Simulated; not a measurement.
## Single-point calculation, with input and output: FeCo₃

FeCo₃ (Pm-3m, 4 atoms in the cell), computed with DFT PBEsol, scalar-relativistic, plane waves, PAW, spin-polarised.

The structure derives from a Materials Project entry. Figures and captions count atoms from 1; the log counts them from 0 in places.

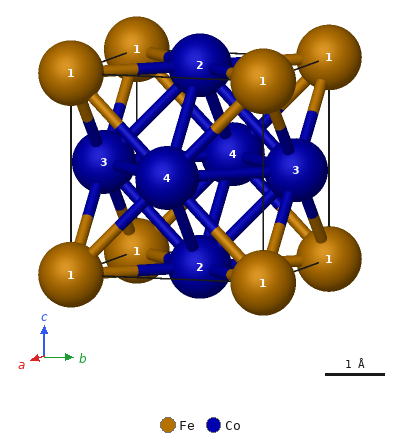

*The input geometry (ball-and-stick view of the cell of the calculation, seen slightly off an axis; atoms are numbered from 1 in the order of the input).*

### Input
```yaml
crystal:
  lattice:
    - [3.4876517781, 0.0, 0.0]
    - [0.0, 3.4876517781, 0.0]
    - [0.0, 0.0, 3.4876517781]
  atoms:
    - { symbol: Fe, position: [0.0, 0.0, 0.0], spin: 2.77 }
    - { symbol: Co, position: [0.5, 0.5, 0.0], spin: 1.78 }
    - { symbol: Co, position: [0.5, 0.0, 0.5], spin: 1.78 }
    - { symbol: Co, position: [0.0, 0.5, 0.5], spin: 1.78 }
basis:
  ecutwfc: 420
kpoints:
  mp_grid: { grid: [16, 16, 16] }
hamiltonian:
  xc: pbesol
scf:
  occupations: { method: gaussian, width: 0.15 }
output:
  forces: true
  stress: true
  eigenvalues: true
  populations: true
  write_density: true
  write_potential: true
  elf: true
  volumetric_format: npy
magnetization:
  spin_polarized: true
```

Hardware: 1 thread of Arm Neoverse V1, 24 GiB of memory available, shared host.

Launch command:
```bash
dft run input.yaml --threads 1 --pin off --max-ram 2560MiB --backend cpu --events-out ev --progress --plain --runs-dir out
```

### Output
```
Engine: dft, aarch64-unknown-linux-gnu
Pseudopotentials: kind: paw
Pseudopotential: Fe, paw, valence charge 16, recommended cutoff 420 eV (normal), Fe.paw
Pseudopotential: Co, paw, valence charge 17, recommended cutoff 420 eV (normal), Co.paw
Functional definition: PBEsol
  exchange = pbesol_x
  correlation = pbesol_c
Crystal: 4 atoms, lattice volume = 42.423 Å³
Basis set: ecut = 420 eV, 799 PW (Γ), exchange–correlation on 48×48×48 points (8 copies of the dense FFT grid, shifted against one another)
Bands: 46, of which v1, the nominal top of the filled ones, is band 34 counted from 1 (33 counted from 0)
Symmetry: 48 space group operations
Space group: Pm-3m (ITA 221), of the structure as read, at distance tolerance 3.5e-5 Å
Magnetic group: BNS 221.92 (UNI 1594), of the structure as read, at distance tolerance 3.5e-5 Å
k-points: 165 of 4096
Non-local potential: Fe, projectors of the file, l = 0: 3, l = 1: 2, l = 2: 3, l = 3: 1
Non-local potential: Co, projectors of the file, l = 0: 3, l = 1: 2, l = 2: 3, l = 3: 1
PAW form: soft (Blöchl's): semilocal exchange-correlation on the pseudo side does not see the compensation charge
PAW frozen core: Fe, regenerated for the run's functional, and the local potential with it (the file was generated under x = pbe(κ = 0.804, μ = 0.2195149727645171), c = pbe(β = 0.06672455060314922))
PAW frozen core: Co, regenerated for the run's functional, and the local potential with it (the file was generated under x = pbe(κ = 0.804, μ = 0.2195149727645171), c = pbe(β = 0.06672455060314922))
PAW one-centre angular grid: Fe, 590 points (default); XC on 64 Gauss nodes
PAW one-centre angular grid: Co, 590 points (default); XC on 64 Gauss nodes
Initial density: superposition of atomic densities (chi_scale 0.1, normalization cell)
Starting moments: Σ|m| = 8.11 μB on 4 of 4 sites
Initial wavefunctions: pseudopotential atomic-orbital guess
Functional: x = pbesol(κ = 0.804, μ = 0.12345679012345678), c = pbesol(β = 0.046)
SCF iter   1: F=—  HF=-19727.539979 eV  |F-HF|=—  |Δ(HF+E_count)|=         —  Δρ=1.14e-1 (↑1.14e-1 ↓6.71e-2)  dr2=7.12e0  dr2_m=6.44e-1  M=6.123 μB ∫|m|=6.291 μB  β_m=0.30  ethr=3.10e-3  ⟨swp⟩=5.1  Hψ=47770  notcnv=0  defer=316
Mixer restart at iter 1: flushing history
preconditioner: auto → Kerker (q_TF=auto, 2.944 Å⁻¹)  [metal: Δε(μ)=0.001 eV  Ē_g=9.032 eV  σ=0.150 eV  W_gap=0.00  n_scr=18 (ndim 8)  ℏωp=33.7 eV  f_vac=0.000  D(μ)=7.71/eV (n_scr^D=146)]
spin=Collinear: Kerker preconditioning applied to the charge; magnetization (m = ρ↑ − ρ↓) channel mixes plain (no charge-response kernel on spin).
SCF iter   2: F=—  HF=-19724.991171 eV  |F-HF|=—  |Δ(HF+E_count)|=    2.55e0  Δρ=4.90e-2 (↑1.86e-2 ↓4.90e-2)  dr2=4.65e-1  dr2_m=3.90e-1  M=7.341 μB ∫|m|=7.572 μB  β_m=0.32  ethr=3.10e-3  ⟨swp⟩=2.3  Hψ=25990  notcnv=0  defer=1510
SCF iter   3: F=—  HF=-19725.843995 eV  |F-HF|=—  |Δ(HF+E_count)|=   8.53e-1  Δρ=2.77e-2 (↑2.77e-2 ↓2.73e-2)  dr2=4.86e-2  dr2_m=2.67e-1  M=7.421 μB ∫|m|=7.706 μB  β_m=0.61  ethr=6.94e-4  ⟨swp⟩=1.5  Hψ=17031  notcnv=0  defer=1501
SCF iter   4: F=—  HF=-19727.471441 eV  |F-HF|=—  |Δ(HF+E_count)|=    1.63e0  Δρ=2.12e-2 (↑2.12e-2 ↓7.36e-3)  dr2=1.36e-1  dr2_m=4.41e-2  M=7.313 μB ∫|m|=7.700 μB  β_m=0.81  ethr=7.26e-5  ⟨swp⟩=2.0  Hψ=29000  notcnv=0  defer=1501
SCF iter   5: F=—  HF=-19727.753171 eV  |F-HF|=—  |Δ(HF+E_count)|=   2.82e-1  Δρ=1.32e-2 (↑1.32e-2 ↓4.29e-3)  dr2=7.19e-2  dr2_m=1.14e-2  M=7.220 μB ∫|m|=7.656 μB  β_m=0.81  ethr=7.26e-5  ⟨swp⟩=2.0  Hψ=30233  notcnv=0  defer=1497
SCF iter   6: F=—  HF=-19727.750352 eV  |F-HF|=—  |Δ(HF+E_count)|=   2.82e-3  Δρ=4.55e-3 (↑4.55e-3 ↓3.61e-3)  dr2=2.15e-3  dr2_m=5.84e-3  M=7.188 μB ∫|m|=7.629 μB  β_m=0.89  ethr=7.26e-5  ⟨swp⟩=2.1  Hψ=23659  notcnv=0  defer=1496
SCF iter   7: F=—  HF=-19727.752595 eV  |F-HF|=—  |Δ(HF+E_count)|=   2.24e-3  Δρ=3.15e-3 (↑3.15e-3 ↓1.22e-3)  dr2=1.38e-3  dr2_m=1.72e-3  M=7.184 μB ∫|m|=7.632 μB  β_m=0.81  ethr=3.21e-6  ⟨swp⟩=2.0  Hψ=24558  notcnv=0  defer=1493
SCF iter   8: F=—  HF=-19727.752382 eV  |F-HF|=—  |Δ(HF+E_count)|=   2.13e-4  Δρ=1.65e-3 (↑1.65e-3 ↓1.44e-3)  dr2=6.26e-4  dr2_m=7.83e-4  M=7.186 μB ∫|m|=7.637 μB  β_m=0.80  ethr=2.06e-6  ⟨swp⟩=2.1  Hψ=21215  notcnv=0  defer=1489
SCF iter   9: F=—  HF=-19727.752234 eV  |F-HF|=—  |Δ(HF+E_count)|=   1.48e-4  Δρ=9.76e-4 (↑9.76e-4 ↓5.37e-4)  dr2=2.19e-4  dr2_m=1.57e-4  M=7.183 μB ∫|m|=7.634 μB  β_m=0.75  ethr=9.34e-7  ⟨swp⟩=2.0  Hψ=20984  notcnv=0  defer=1489
SCF iter  10: F=—  HF=-19727.752232 eV  |F-HF|=—  |Δ(HF+E_count)|=   2.15e-6  Δρ=2.91e-4 (↑1.93e-4 ↓2.91e-4)  dr2=6.96e-5  dr2_m=2.11e-6  M=7.181 μB ∫|m|=7.634 μB  β_m=0.87  ethr=3.27e-7  ⟨swp⟩=2.0  Hψ=20737  notcnv=0  defer=1486
SCF iter  11: F=—  HF=-19727.752275 eV  |F-HF|=—  |Δ(HF+E_count)|=   4.33e-5  Δρ=9.77e-5 (↑9.77e-5 ↓9.48e-5)  dr2=7.89e-6  dr2_m=4.48e-7  M=7.183 μB ∫|m|=7.636 μB  β_m=0.94  ethr=1.04e-7  ⟨swp⟩=2.1  Hψ=20263  notcnv=0  defer=1486
SCF iter  12: F=—  HF=-19727.752278 eV  |F-HF|=—  |Δ(HF+E_count)|=   3.05e-6  Δρ=1.96e-5 (↑1.35e-5 ↓1.96e-5)  dr2=3.46e-7  dr2_m=9.19e-9  M=7.184 μB ∫|m|=7.636 μB  β_m=0.97  ethr=1.18e-8  ⟨swp⟩=2.0  Hψ=20019  notcnv=0  defer=1488
SCF iter  13: F=—  HF=-19727.752278 eV  |F-HF|=—  |Δ(HF+E_count)|=   1.23e-7  Δρ=4.75e-6 (↑2.31e-6 ↓4.75e-6)  dr2=1.42e-8  dr2_m=1.42e-9  M=7.184 μB ∫|m|=7.637 μB  β_m=0.98  ethr=5.17e-10  ⟨swp⟩=2.1  Hψ=25577  notcnv=0  defer=1488
SCF iter  14: F=-19727.752278 eV  HF=-19727.752278 eV  |F-HF|=2.47e-8  |Δ(HF+E_count)|=   3.83e-9  Δρ=6.23e-6 (↑1.88e-6 ↓6.23e-6)  dr2=2.66e-8  dr2_m=2.53e-9  M=7.184 μB ∫|m|=7.637 μB  ethr=2.12e-11  ⟨swp⟩=9.9  Hψ=90384  notcnv=0
SCF 1 converged in 14 iterations: F = -19727.752278 eV  dr2 = 2.66e-8
  greatest PAW one-centre occupation: 1.002 electrons in one spin orbital (limit 2), on the Fe atom at site 0 (counted from 0), in its partial waves of l = 1
```

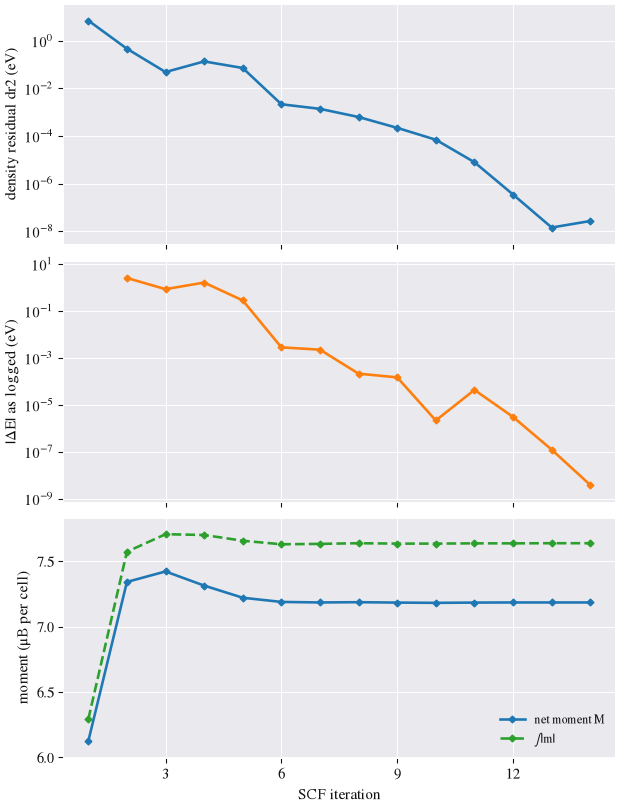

*Convergence of the self-consistent field: density residual dr2, size of the energy change and magnetic moment against the SCF iteration.*

The residual comes down, with one marked jump up, by a factor of about 3, at step 4. The net moment goes from 6.1 to 7.2 μB per cell.

```
SCF converged after 14 iterations
Magnetization: 7.1838 μB (37.0919 up, 29.9081 down)
Absolute magnetization: 7.6385 μB (∫|ρ↑−ρ↓|, with the PAW one-centre terms)
Spin contamination: 0.1049 ħ² per cell (⟨S²⟩ above its minimum at these occupations)
Per-site moments (μB) at R_I (Å): [(2.5130596537454455, 1.01728366686863), (1.6203195020646879, 1.01728366686863), (1.6203195020646872, 1.01728366686863), (1.6203195020646874, 1.01728366686863)]
Free energy (F): -19727.752278 eV
Harris-Foulkes:  -19727.752278 eV  (|F-HF|=2.47e-8)
Internal energy: -19727.702894 eV  (E = F + TS)
E sigma→0 (E₀):  -19727.727586 eV
Entropy (-TS):   -0.049385 eV (-12.346 meV/atom)
Fermi energy:    19.292767 eV
--- Per-component energies (eV) ---
  E_band       = -897.959801
  E_kinetic    = 1715.939180
  E_local      = -10387.491136  (includes V_loc(G=0)·N_el)
  E_nonlocal   = 1587.397135
  E_hartree    = 4356.225514
  E_xc         = -591.795817
  E_vxc        = -766.870342  (∫ρ·V_xc dr)
  E_paw        = -5783.274454  (= ΣΔE_a)
  E_vpaw       = -1759.387177  (= ΣTr[D̂ρ^β])
  E_aug_tail   = 0.001183  (compensation charges beyond the density's cutoff)
  E_ewald      = -10625.448958
  E_core_change = 0.744459  (= ΣΔE_core)
  E_smearing   = -0.049385  (= −TS)
  E_closure    = 0.000000  (closes the sum)
  Σ components = -19727.752278   (vs F -19727.752278, Δ=0.00e0)
--- Forces (eV/Å), atoms counted from 1 ---
  atom   1  Fe     0.00000000     0.00000000     0.00000000
  atom   2  Co    -0.00000000    -0.00000000     0.00000000
  atom   3  Co    -0.00000000    -0.00000000    -0.00000000
  atom   4  Co     0.00000000    -0.00000000     0.00000000
  max |Σ_I F_I| component: 1.99e-28 eV/Å
--- Stress (GPa, compression-positive) ---
        0.097643       0.000000       0.000000
        0.000000       0.097643       0.000000
        0.000000       0.000000       0.097643
  P = ⅓ Tr σ = 0.0976 GPa (0.976 kbar)
--- Band table (eV; the first three rows and the last of 330) ---
  k-point 0 ↑: bands = ["-76.3903", "-76.3288", "-76.3288", "-68.6999", "-39.8918", "-39.8918", "-39.8918", "-39.7076", "-39.7076", "-39.7076", "-39.6498", "-39.6498", "-39.6498", "-34.8746", "-34.8746", "-34.8746", "10.0828", "13.8189", "13.8189", "13.9601", "14.5737", "14.5737", "14.5737", "16.6973", "16.6973", "16.6973", "17.8287", "17.8287", "18.6248", "18.7348", "18.7348", "18.9997", "18.9997", "18.9997", "19.2376", "19.2376", "19.2376", "21.8231", "21.8231", "21.8231", "29.2549", "29.2549", "29.3778", "34.1260", "34.1260", "34.1260"]
  k-point 1 ↑: bands = ["-76.3898", "-76.3294", "-76.3289", "-68.6999", "-39.8905", "-39.8905", "-39.8896", "-39.7080", "-39.7080", "-39.7077", "-39.6521", "-39.6506", "-39.6506", "-34.8750", "-34.8747", "-34.8747", "10.1361", "13.8372", "13.8486", "13.9836", "14.5920", "14.5949", "14.5949", "16.6745", "16.7146", "16.7146", "17.8078", "17.8366", "18.6036", "18.7076", "18.7197", "18.8927", "18.8927", "18.9997", "19.1523", "19.1523", "19.2376", "21.5564", "22.0234", "22.0234", "29.2628", "29.3312", "29.6480", "33.9619", "33.9619", "33.9705"]
  k-point 2 ↑: bands = ["-76.3882", "-76.3309", "-76.3288", "-68.6999", "-39.8867", "-39.8867", "-39.8832", "-39.7091", "-39.7091", "-39.7080", "-39.6589", "-39.6531", "-39.6531", "-34.8762", "-34.8750", "-34.8750", "10.2952", "13.8823", "13.9356", "14.0577", "14.6466", "14.6589", "14.6589", "16.6072", "16.7664", "16.7664", "17.7463", "17.8600", "18.5346", "18.5537", "18.5537", "18.6277", "18.6820", "18.9999", "19.0149", "19.0149", "19.2377", "20.8802", "22.5268", "22.5268", "29.2871", "29.3561", "30.5409", "33.3238", "33.3238", "33.5606"]
  k-point 164 ↓: bands = ["-74.3788", "-74.3788", "-74.3788", "-65.7778", "-38.0645", "-37.9414", "-37.9414", "-37.9414", "-37.7344", "-37.7344", "-37.7148", "-37.7148", "-37.7148", "-32.0268", "-32.0268", "-32.0268", "14.9457", "14.9457", "14.9457", "15.0458", "18.1799", "18.1799", "18.1799", "18.3318", "18.3318", "18.3318", "18.5178", "18.5178", "18.9303", "19.0884", "19.0884", "19.0884", "20.6050", "20.6050", "20.6050", "21.0636", "21.0636", "21.0636", "21.1773", "21.1773", "27.0043", "27.0043", "27.0043", "27.2881", "40.5315", "40.5315"]
--- Löwdin populations: 4 sites ---
  site symbol       q [e]    m [muB]
     0     Fe     15.8005     2.5645
     1     Co     16.7679     1.6162
     2     Co     16.7679     1.6162
     3     Co     16.7679     1.6162
  spilling = 0.013371 (of n_electrons = 67.000000)
```

### File populations.tsv
```
# site	symbol	l	j	q_up	q_dn
# orbitals = lowdin
# n_electrons = 67.000000
# spilling = 0.013371
0	Fe	0_3S	-	0.992646	0.993139
0	Fe	0_4S	-	0.459425	0.482906
0	Fe	1_3P	-	2.998372	2.998119
0	Fe	2_3D	-	4.732041	2.143843
1	Co	0_3S	-	0.993029	0.993207
1	Co	0_4S	-	0.452032	0.489750
1	Co	1_3P	-	2.998676	2.998340
1	Co	2_3D	-	4.748277	3.094562
2	Co	0_3S	-	0.993029	0.993207
2	Co	0_4S	-	0.452032	0.489750
2	Co	1_3P	-	2.998676	2.998340
2	Co	2_3D	-	4.748277	3.094562
3	Co	0_3S	-	0.993029	0.993207
3	Co	0_4S	-	0.452032	0.489750
3	Co	1_3P	-	2.998676	2.998340
3	Co	2_3D	-	4.748277	3.094562
```

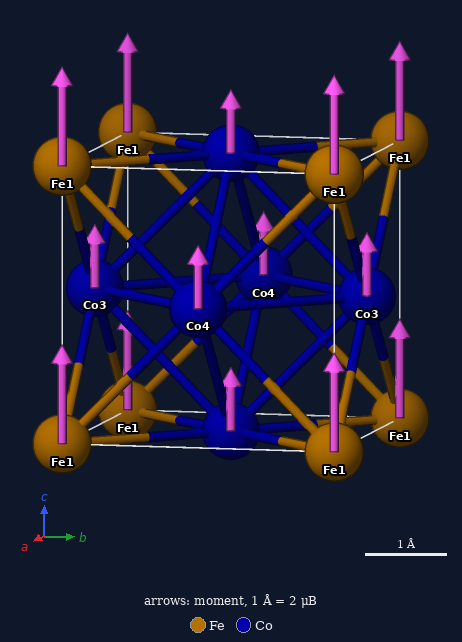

*Magnetic moments of the sites as pink arrows (ball-and-stick view of the cell of the calculation, seen slightly off an axis; atoms are numbered from 1 in the order of the input); small moments hardly show. The run is collinear, so the axis drawn is arbitrary.*

Site moments: Fe1 (2.51 μB); all 3 Co atoms (1.62 μB). They are counted near the atoms and needn't add up to the moment of the cell.

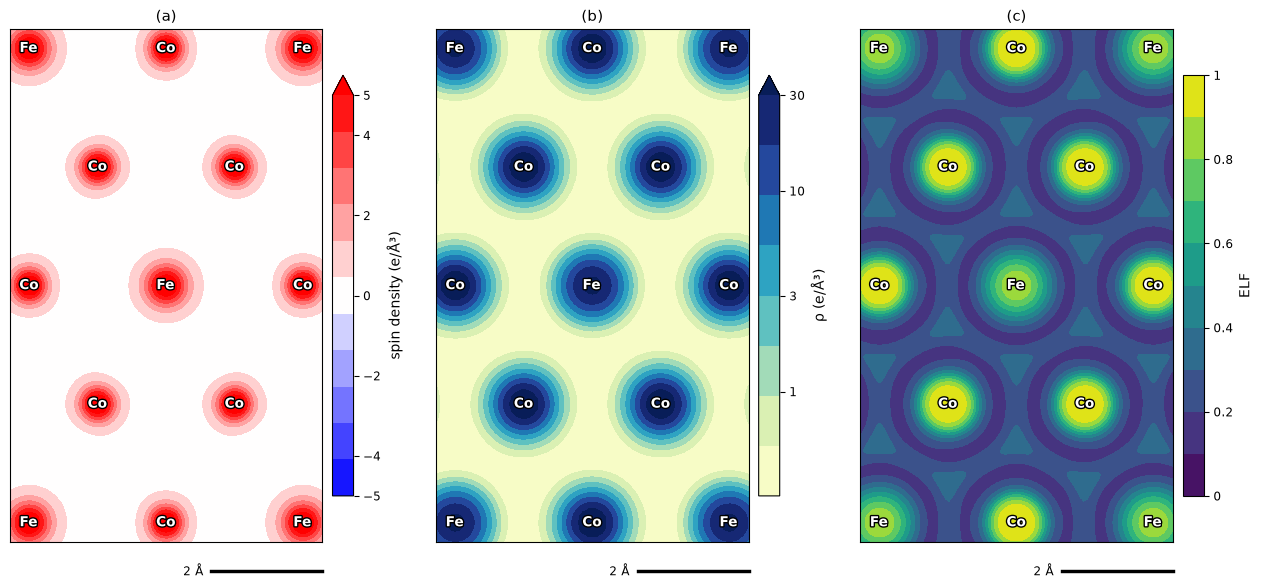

*(a) magnetisation density (up minus down); (b) valence charge density (pseudo); (c) ELF on the (111) plane of the conventional cell.*

The section cuts through Fe and Co sites. Fe–Co (2.47 Å): ρ is about 0.36 e/Å³ halfway; the ELF is about 0.25 at the midpoint; no shared electron pair. Co–Co (2.47 Å): ρ is about 0.36 e/Å³ halfway; the ELF is about 0.25 at the midpoint (no localised pair between them). Away from the nuclei the density in this plane falls to 0.3 e/Å³ at its lowest. The strong features right at Fe and Co lie inside the PAW spheres (semicore, d or f shells) and say nothing about bonding. The cell of the calculation (4 atoms) carries 7.2 μB net. In a PAW calculation such maps are meaningful between the atoms, not at the nuclei.

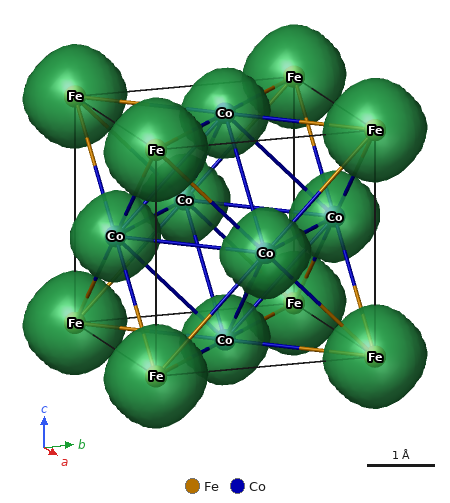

*Isosurfaces of the magnetisation density (up minus down) at +0.3 (green) and −0.3 e/Å³ (red), seen slightly off an axis. Sticks mark near contacts. The outline is the cell set on symmetry axes.*

The cell of the calculation (4 atoms) carries 7.2 μB net. Only one sign reaches the isovalue.

### Key numbers

| quantity | value |
| --- | --- |
| outcome | converged |
| space group (tolerance 0.01 Å) | Pm-3m (221) |
| electrons treated | 67 |
| free energy | −19727.7523 eV |
| Fermi energy | 19.293 eV |
| gap on the k-point mesh | none (metallic) |
| net moment of the cell | 7.18 μB |
| integrated absolute moment | 7.64 μB |
| pressure | 0.10 GPa |
| largest force (length of the vector) | under 0.001 eV/Å |
| wall time | 78 s |
| peak memory | 0.76 GiB |
